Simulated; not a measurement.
**Al2O3: further runs on the relaxed cell**

This session takes Al2O3 and sets out to compute bands, density of states and charges and repeat the electronic structure at other levels of theory.

Computed with an electronic-structure code (DFT PBE, scalar-relativistic, plane waves, PAW, unless a step's input says otherwise).

2 further runs of the same task are left out: 1 that didn't finish, 1 set aside as unsound or not needed.

### 1 The system as given

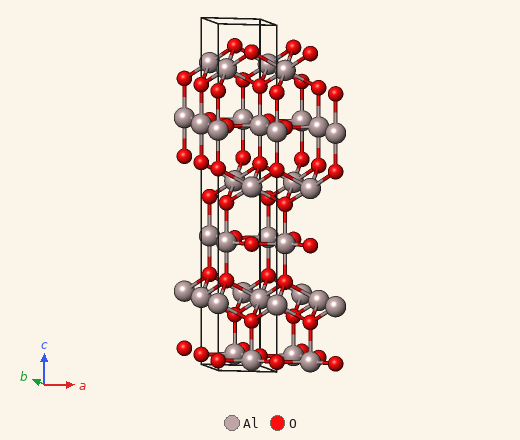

Start, viewed slightly off an axis; aluminium light grey, oxygen red. 2×2×1 cells are drawn. The cell drawn here is the conventional one.

As a file:

```cif
data_structure
_symmetry_space_group_name_H-M 'R3m:H'
_symmetry_Int_Tables_number 160
_cell_length_a 3.0348
_cell_length_b 3.0348
_cell_length_c 17.5052
_cell_angle_alpha 90.000
_cell_angle_beta 90.000
_cell_angle_gamma 120.000
_cell_volume 139.62
loop_
_atom_site_label
_atom_site_type_symbol
_atom_site_symmetry_multiplicity
_atom_site_Wyckoff_symbol
_atom_site_fract_x
_atom_site_fract_y
_atom_site_fract_z
_atom_site_occupancy
Al1 Al 3 a 0.00000 0.00000 0.19295 1
Al2 Al 3 a 0.66667 0.33333 0.02652 1
O1 O 3 a 0.00000 0.00000 0.02820 1
O2 O 3 a 0.33333 0.66667 0.24879 1
O3 O 3 a 0.66667 0.33333 0.13987 1
```

It goes back to an entry of the Materials Project, which need not be the stable form.

This cell was relaxed beforehand with the same method: volume 9.31 Å³/atom, gap on the mesh 4.01 eV.

### 2 Electronic structure at the relaxed geometry

Contents of input.yaml:

```yaml
crystal:
  lattice:
    - [1.5173981274, 0.8760702173, 5.8350819576]
    - [-1.5173981274, 0.8760702173, 5.8350819576]
    - [0.0, -1.7521404346, 5.8350819576]
  atoms:
    - { symbol: Al, position: [0.8070510711, 0.8070510711, 0.8070510711] }
    - { symbol: Al, position: [0.3068118166, 0.3068118166, 0.3068118166] }
    - { symbol: O, position: [0.9718033348, 0.9718033348, 0.9718033348] }
    - { symbol: O, position: [0.4178720002, 0.4178720002, 0.4178720002] }
    - { symbol: O, position: [0.1934607572, 0.1934607572, 0.1934607572] }
basis:
  ecutwfc: 420
kpoints:
  mp_grid: { grid: [12, 12, 12] }
  band_path:
    path:
      - [[0.0, 0.0, 0.0], [-0.5, -0.5, -0.5], [-0.5, -0.18169437, -0.81830563]]
      - [[-0.18169437, 0.18169437, -0.5], [0.0, 0.0, -0.5], [0.0, 0.0, 0.0], [0.0, 0.34084719, -0.34084719]]
      - [[-0.34084719, 0.0, -0.65915281], [-0.5, 0.0, -0.5], [0.0, 0.0, 0.0]]
    npoints: 14
hamiltonian:
  xc: pbe
scf:
  occupations: { method: gaussian, width: 0.02 }
  n_extra_bands: 12
output:
  forces: true
  stress: true
  eigenvalues: true
  populations: true
  dos: { projected: true, de: 0.02, nscf_kmesh: { grid: [18, 18, 18] } }
  bader: true
  write_density: true
  write_potential: true
  elf: true
  volumetric_format: npy
```

Command:

```bash
$ dft run input.yaml --threads 1 --pin off --max-ram 2560MiB --backend cpu --events-out ev --progress --plain --runs-dir out
```

The program printed:

```text
Warning: RAYON_NUM_THREADS=1 ignored (pool sized by the plan → 1); use --threads N
basis.fft_grid_basis auto: the FFT boxes are laid along the combinations [[1, -1, 0], [0, 1, 0], [0, -1, 1]] of the cell's own vectors, 3.035, 6.092 and 3.035 Å long. The dense box has 24×45×24 points. Along the cell's own vectors, as sized, it would have 45×45×45, 3.52 times as many. Of the 6 symmetry operations that the crystal satisfies within crystal.symmetry.tolerance (time reversal apart; of a slab, those that keep its plane) the dense box along the cell's own vectors carries 6, and the one as laid loses 4 of those. basis.fft_grid_basis: typed keeps the cell's own vectors: state it where this run's energies or levels are differenced outside the engine with another run's, or held beside a run that keeps those vectors. Those combinations have planes normal to reciprocal vector 3, as the cell's own vectors have. Each planar average written beside output.write_density, output.write_potential has a row for each plane of the box: 24. The volumetric files lie along those combinations, not along the cell's own vectors: a cube or XSF file states them, and fields.json those of NumPy files.
scf.n_extra_bands = 12 over 12 filled bands (N_el = 24.0): the run solves 24 bands
Engine: dft, x86_64-unknown-linux-gnu
Pseudopotentials: kind: paw
Pseudopotential: Al, paw, valence charge 3, recommended cutoff 420 eV (normal), Al.paw
Pseudopotential: O, paw, valence charge 6, recommended cutoff 420 eV (normal), O.paw
Functional definition: PBE
  parameter kappa = 0.804
  parameter beta = 0.06672455060314922
  exchange = pbe_x(kappa = kappa, mu = beta*pi^2/3)
  correlation = pbe_c(beta = beta)
Crystal: 5 atoms, lattice volume = 46.541 Å³
Basis set: ecut = 420 eV, 895 PW (Γ), FFT grids on a1−a2, a2, −a2+a3, exchange–correlation on 48×90×48 points (8 copies of the dense FFT grid, shifted against one another)
Bands: 24, of which v1, the nominal top of the filled ones, is band 12 counted from 1 (11 counted from 0)
Symmetry: 6 space group operations
Space group: R3m (ITA 160), of the structure as read, at distance tolerance 3.6e-5 Å
k-points: 189 of 1728 (time reversal used)
Non-local potential: Al, projectors of the file, l = 0: 2, l = 1: 2, l = 2: 1
Non-local potential: O, projectors of the file, l = 0: 2, l = 1: 2, l = 2: 1
PAW form: soft (Blöchl's): semilocal exchange-correlation on the pseudo side does not see the compensation charge
PAW one-centre angular grid: Al, 110 points (default); XC on 64 Gauss nodes
PAW one-centre angular grid: O, 110 points (default); XC on 64 Gauss nodes
Initial density: superposition of atomic densities (neutral atoms: chi_scale 0, normalization atom), corrected by the library's trained network
Initial wavefunctions: pseudopotential atomic-orbital guess
Functional: x = pbe(κ = 0.804, μ = 0.2195149727645171), c = pbe(β = 0.06672455060314922)
SCF iter   1: F=—  HF=-2784.349670 eV  |F-HF|=—  |Δ(HF+E_count)|=         —  Δρ=2.36e-3  dr2=3.98e-3  ethr=1.77e-3  ⟨swp⟩=6.1  Hψ=24923  notcnv=0  defer=30
preconditioner: auto → none  [insulator: Δε(μ)=4.015 eV  Ē_g=19.689 eV  σ=0.020 eV  W_gap=1.00  n_scr=10 (ndim 8)  ℏωp=26.7 eV  f_vac=0.000  D(μ)=0.00/eV (n_scr^D=0)  ε∞_Penn≈2.8]
SCF iter   2: F=—  HF=-2784.349501 eV  |F-HF|=—  |Δ(HF+E_count)|=   1.70e-4  Δρ=1.11e-3  dr2=8.12e-4  ethr=1.66e-5  ⟨swp⟩=2.2  Hψ=8300  notcnv=0  defer=1003
SCF iter   3: F=—  HF=-2784.349544 eV  |F-HF|=—  |Δ(HF+E_count)|=   4.38e-5  Δρ=2.61e-4  dr2=3.88e-5  ethr=3.38e-6  ⟨swp⟩=2.8  Hψ=6261  notcnv=0  defer=1003
SCF iter   4: F=—  HF=-2784.349521 eV  |F-HF|=—  |Δ(HF+E_count)|=   2.35e-5  Δρ=4.17e-5  dr2=5.27e-7  ethr=1.62e-7  ⟨swp⟩=2.7  Hψ=5643  notcnv=0  defer=1003
iter 5 did not close the SCF: its close was put off for the readings that it lacked (scf_convergence_deferred on its scf_iter line)
SCF iter   5: F=-2784.349521 eV  HF=-2784.349521 eV  |F-HF|=5.80e-9  |Δ(HF+E_count)|=   4.63e-8  Δρ=6.90e-6  dr2=1.01e-8  ethr=2.20e-9  ⟨swp⟩=2.7  Hψ=5321  notcnv=0  defer=1003
SCF iter   6: F=-2784.349521 eV  HF=-2784.349521 eV  |F-HF|=8.96e-11  |Δ(HF+E_count)|=   7.77e-9  Δρ=9.47e-7  dr2=2.01e-10  ethr=4.21e-11  ⟨swp⟩=8.1  Hψ=26609  notcnv=0
SCF 1 converged in 6 iterations: F = -2784.349521 eV  dr2 = 2.01e-10
NSCF: frozen V_eff on 101 k-points
NSCF: frozen V_eff on 580 k-points
SCF converged after 6 iterations
Free energy (F): -2784.349521 eV
Harris-Foulkes:  -2784.349521 eV  (|F-HF|=8.96e-11)
Internal energy: -2784.349521 eV  (E = F + TS)
E sigma→0 (E₀):  -2784.349521 eV
Fermi energy:    9.421139 eV
--- Per-component energies (eV) ---
  E_band       = 12.582414
  E_kinetic    = 587.103097
  E_local      = -1049.945973  (includes V_loc(G=0)·N_el)
  E_nonlocal   = 162.127176
  E_hartree    = 388.030273
  E_xc         = -305.312776
  E_vxc        = -346.505855  (∫ρ·V_xc dr)
  E_paw        = -1410.489730  (= ΣΔE_a)
  E_vpaw       = -116.264194  (= ΣTr[D̂ρ^β])
  E_aug_tail   = 0.007573  (compensation charges beyond the density's cutoff)
  E_ewald      = -1155.869162
  E_smearing   = -0.000000  (= −TS)
  E_closure    = -0.000000  (closes the sum)
  Σ components = -2784.349521   (vs F -2784.349521, Δ=0.00e0)
--- Forces (eV/Å), atoms counted from 1 ---
  atom   1  Al     0.00000000    -0.00000000    -0.00094673
  atom   2  Al     0.00000000     0.00000000     0.00099696
  atom   3  O      0.00000000     0.00000000     0.00023532
  atom   4  O      0.00000000    -0.00000000    -0.00039302
  atom   5  O      0.00000000     0.00000000     0.00008526
  max |Σ_I F_I| component: 2.22e-5 eV/Å
--- Stress (GPa, compression-positive) ---
        0.016866       0.000000       0.000000
        0.000000       0.016866      -0.000000
        0.000000      -0.000000       0.027056
  P = ⅓ Tr σ = 0.0203 GPa (0.203 kbar)
--- Band table (eV; the first three rows and the last of 189) ---
  k-point 0: bands = ["-12.1822", "-10.4820", "-9.3622", "2.5241", "3.0922", "3.6129", "3.6129", "5.6163", "5.6163", "6.4571", "6.4571", "7.4173", "11.4250", "14.8981", "15.0722", "19.7161", "19.7161", "20.9209", "21.1557", "21.1557", "22.9921", "23.2639", "23.2639", "26.1971"]
  k-point 1: bands = ["-12.1149", "-10.4435", "-9.3355", "2.3302", "3.0498", "3.5693", "3.6267", "5.4869", "5.5312", "6.1802", "6.4646", "7.3242", "11.8390", "15.0581", "15.3078", "19.4070", "19.9260", "20.2692", "21.2206", "21.3374", "22.6373", "23.4045", "23.4213", "25.9834"]
  k-point 2: bands = ["-11.9228", "-10.3337", "-9.2683", "1.8675", "2.8583", "3.4543", "3.6076", "5.0439", "5.3225", "5.8055", "6.4657", "7.0890", "12.7539", "15.3221", "15.9440", "18.8148", "19.5508", "20.5230", "20.7607", "21.8146", "21.9512", "23.5758", "23.7086", "25.0880"]
  k-point 188: bands = ["-11.9647", "-11.0407", "-8.9653", "1.5697", "3.6002", "3.6002", "5.3026", "5.6154", "5.6835", "5.6835", "6.4005", "6.4005", "12.9495", "13.5865", "14.9679", "19.6548", "19.6548", "21.2456", "21.2456", "21.4992", "23.1172", "23.1172", "23.5915", "26.1245"]
--- Löwdin populations: 5 sites ---
  site symbol       q [e]
     0     Al      1.7535
     1     Al      1.6735
     2      O      6.8409
     3      O      6.7697
     4      O      6.7818
  spilling = 0.007523 (of n_electrons = 24.000000)
--- Bader charges: 5 sites ---
  site symbol  charge [e]  shift [e]
     0     Al      2.5250     0.0013
     1     Al      2.5447     0.0021
     2      O     -1.7053     0.0018
     3      O     -1.6818     0.0008
     4      O     -1.6827     0.0008
  estimated error of the sums over rays = 4.6e-4 e
```

Run time: 3.3 min. Hardware: 1 thread of Intel Xeon at 2.50GHz (Skylake/Cascade Lake), shared host; peak memory 0.62 GiB.

By site:

```csv
atom,Löwdin electrons,Bader charge (e),Bader volume (Å³)
Al1,1.75,+2.52,3.7
Al2,1.67,+2.54,3.3
O3,6.84,-1.71,13.1
O4,6.77,-1.68,13.3
O5,6.78,-1.68,13.2
```

The Löwdin counts miss 0.18 of the 24 electrons, which the atomic orbitals do not span, so they are no charges.

bands.tsv at the labelled points (eV, zero at the valence-band top; the bands nearest the gap):

```tsv
point	band 9	band 10	band 11	band 12	band 13	band 14	band 15
Γ	-1.80	-0.96	-0.96	0.00	4.01	7.48	7.65
T	-1.73	-1.73	-1.02	-1.02	5.53	6.17	7.55
H2	-3.09	-2.15	-1.40	-0.84	8.01	9.80	9.95
H0	-3.09	-2.15	-1.40	-0.84	8.01	9.80	9.95
L	-2.78	-2.23	-1.07	-0.86	6.84	7.96	9.32
Γ	-1.80	-0.96	-0.96	0.00	4.01	7.48	7.65
S0	-3.16	-1.98	-1.52	-0.84	8.02	9.81	9.95
S2	-3.16	-1.98	-1.52	-0.84	8.02	9.81	9.95
F	-2.46	-2.27	-1.34	-1.15	6.66	8.06	8.96
Γ	-1.80	-0.96	-0.96	0.00	4.01	7.48	7.65
```

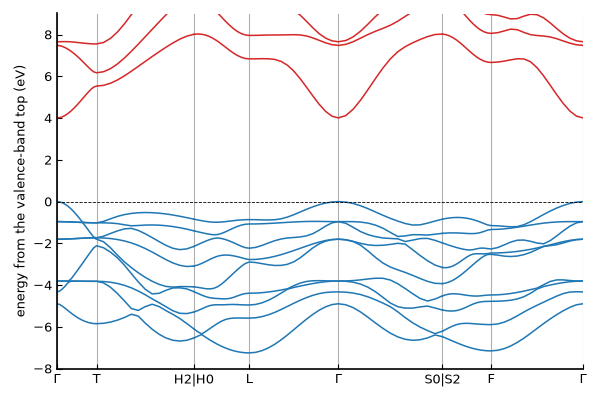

Bands along the path; filled bands blue, empty bands red. Deeper bands lie below the window drawn.

States per cell in windows of 1 eV, from dos.tsv and pdos.tsv (zero at the valence-band top):

```csv
from,to,total,Al 3s,Al 3p,O 2p
-7,-6,1.33,0.18,0.13,0.99
-6,-5,2.38,0.26,0.22,1.83
-5,-4,3.37,0.11,0.41,2.75
-4,-3,2.08,0.05,0.20,1.76
-3,-2,2.70,0.03,0.23,2.38
-2,-1,4.07,0.03,0.14,3.82
-1,0,1.83,0.01,0.02,1.77
0,1,0.00,0.00,0.00,0.00
1,2,0.00,0.00,0.00,0.00
2,3,0.00,0.00,0.00,0.00
3,4,0.00,0.00,0.00,0.00
4,5,0.06,0.03,0.01,0.00
5,6,0.22,0.05,0.06,0.03
6,7,0.95,0.10,0.43,0.14
7,8,1.40,0.23,0.60,0.24
8,9,1.49,0.49,0.43,0.20
9,10,1.60,0.35,0.66,0.18
```

Below -7 eV lie 6 or so more states.

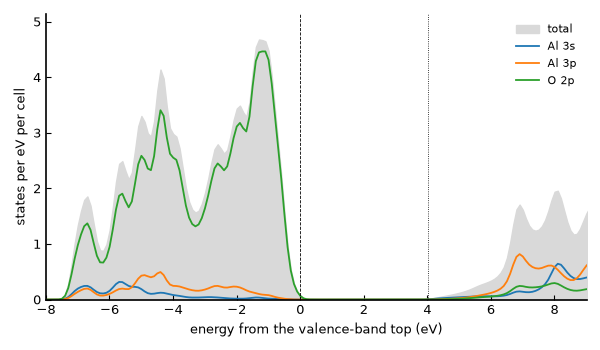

Total and projected density of states, smoothed over about 0.40 eV. The dotted line marks the lowest empty level found on the path.

Axes a, b and c in the maps are those of this run's conventional cell (a, b, c = 3.035, 3.035, 17.505 Å).

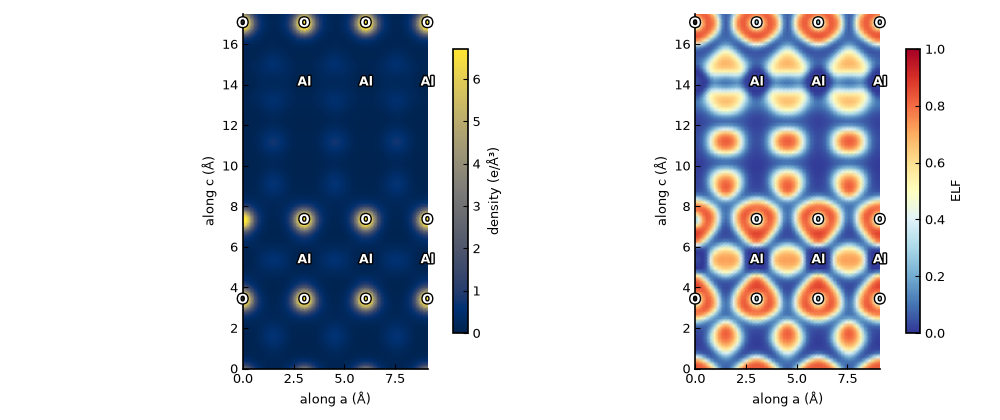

Density (left) and ELF (right) in a lattice plane of the grid's cell (edges 3.03 and 17.51 Å, at 0.000 of the third edge), which holds Al and O. Only atoms in the plane are labelled; the density scale stops at 6.71 e/Å³. Both are smooth fields of the valence electrons: close to the nuclei they are not physical.

Maxima of ELF outside the ion cores: 0.87 on the O–Al line, 0.7 Å from O; 0.86 in the shell around O, 0.6 Å from O.

[end of part 1 of 3]
